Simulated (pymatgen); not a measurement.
# Diffraction lines of Cu₃SbS₄

Cu₃SbS₄ (space group I4̄2m, No. 121); a = 5.391 Å and c = 10.763 Å. What is shown is a simulation from the crystal structure: Cu Kα radiation (1.5418 Å), from 10° to 55°, kinematic theory, B factors of 1.1 to 2.1 Å². Lines under 0.5 % of the strongest are left out.

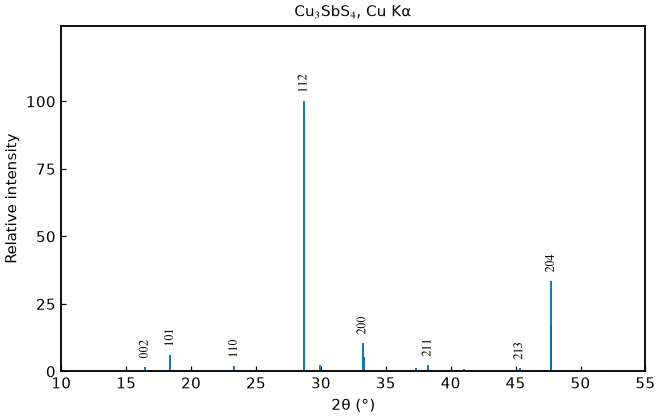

(112) dominates at 2θ = 28.70° (d = 3.111 Å). The next strongest, (204) at 47.76°, reaches 33 % of it. (220) and (204) lie only 0.04° apart near 47.7°, so a laboratory diffractometer would show them as one peak. For every line h + k + l is even: the cell is body-centred, and the other reflections cancel. Towards low angles the pattern ends with (002) at 16.47°, from planes 5.382 Å apart.

The nine strongest lines:

| 2θ (°) | d (Å) | hkl | planes | relative intensity |
| --- | --- | --- | --- | --- |
| 18.41 | 4.820 | 101 | 8 | 6 |
| 23.34 | 3.812 | 110 | 4 | 2 |
| 28.70 | 3.111 | 112 | 8 | 100 |
| 29.92 | 2.987 | 103 | 8 | 2 |
| 33.24 | 2.696 | 200 | 4 | 10 |
| 33.30 | 2.691 | 004 | 2 | 5 |
| 38.26 | 2.353 | 211 | 16 | 2 |
| 47.72 | 1.906 | 220 | 4 | 17 |
| 47.76 | 1.904 | 204 | 8 | 33 |

Cost of the run (pymatgen, X-ray powder pattern, Cu3SbS4): 1.9 s of wall time on 1 thread of Arm Neoverse N1, shared host.
